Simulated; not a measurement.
# LuP (Fm-3m): vibrational entropy S against temperature, fitted and tested on a withheld row

System: LuP (Fm-3m), 1 Lu and 1 P in the cell. Cell as run: a = 3.812, b = 3.812, c = 3.812 Å, angles 60.0, 60.0, 60.0°, 2 atoms. From the study “LuP (Fm-3m): phonons and vibrational spectra”.

Method: DFT LDA, scalar-relativistic, plane waves, PAW. Settings shared by all rows: cutoff 420 eV, 12×12×12 k-mesh, 4×4×4 q-mesh, Methfessel-Paxton occupations, smearing width 0.15 eV. Spin-orbit coupling is left out, which can matter for the heavy elements here. These are harmonic frequencies at zero temperature: anharmonic shifts, linewidths and thermal expansion are left out.

Harmonic thermodynamic functions per atom, from the density of states. Interpolated from a 4×4×4 q mesh.

The table, with one value held back:

```csv
temperature (K),vibrational entropy S (J/mol-atom/K)
0,0.00
50,2.95
100,9.70
200,21.67
300,30.47
400,37.16
500,42.49
600,?
700,50.67
800,53.95
900,56.85
1000,59.46
```

**Question.** Fit the rows given and predict the vibrational entropy S at temperature = 600 K.

**Law.** At high temperature the harmonic entropy is S = 3R [ln(T/θ₀) + 1] + b/T², with kθ₀ the geometric mean of ħω, so S − 3R ln T is a straight line in 1/T² (3R = 24.943 J/(mol K), T in K). Only rows from 300 K up are used. In symbols, S − 3R ln T = c0 + c1 (10⁴/T²), with vibrational entropy S in J/mol-atom/K.

**Fit.** Least squares on 7 rows: the means are 0.0388556 for 10⁴/T² and -112.543 for S − 3R ln T; the sums about the means are Sxx = 0.00819644 and Sxy = 0.0849825. So c1 = Sxy/Sxx = 10.3682 and c0 = -112.543 − c1 × 0.0388556 = -112.946.

```csv
temperature (K),10⁴/T²,S − 3R ln T,computed,fit,computed − fit
300,0.11111,-111.8017,30.47,30.478,-0.008
400,0.0625,-112.2875,37.16,37.150,0.010
500,0.04,-112.5235,42.49,42.482,0.008
700,0.020408,-112.7362,50.67,50.672,-0.002
800,0.015625,-112.7869,53.95,53.953,-0.003
900,0.012346,-112.8249,56.85,56.857,-0.007
1000,0.01,-112.8429,59.46,59.461,-0.001
```

The intercept is 3R (1 − ln θ₀), so θ₀ = exp(1 − c0/3R) = 252 K, or 175 cm⁻¹.

**Prediction.** At temperature = 600 K, 10⁴/T² = 0.027778, the fit gives S − 3R ln T = -112.6580, so the law predicts 46.903 J/mol-atom/K. The computed value is 46.91 J/mol-atom/K, within one unit of its last digit of the prediction. The row lies between fitted rows, so this is an interpolation.

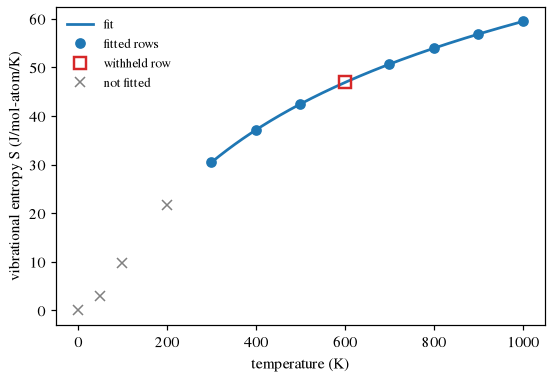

The rows, the fitted law and the withheld row.

Run time: 11 min on 4 threads of Arm Neoverse N1, shared host (DFPT phonons, LDA, LuP, 2 atoms, k-mesh 12×12×12, cutoff 420 eV, q-mesh 4×4×4).

[Logs are printed without paths, hosts, clocks, repeated set-up lines and the standing remarks that a program may print on its own settings, such as how far it seeks lower states.]

[Hosts, paths, dates, database ids (printed as entryN), source tags and the programs' standing remarks are cut or masked in the printed files.]
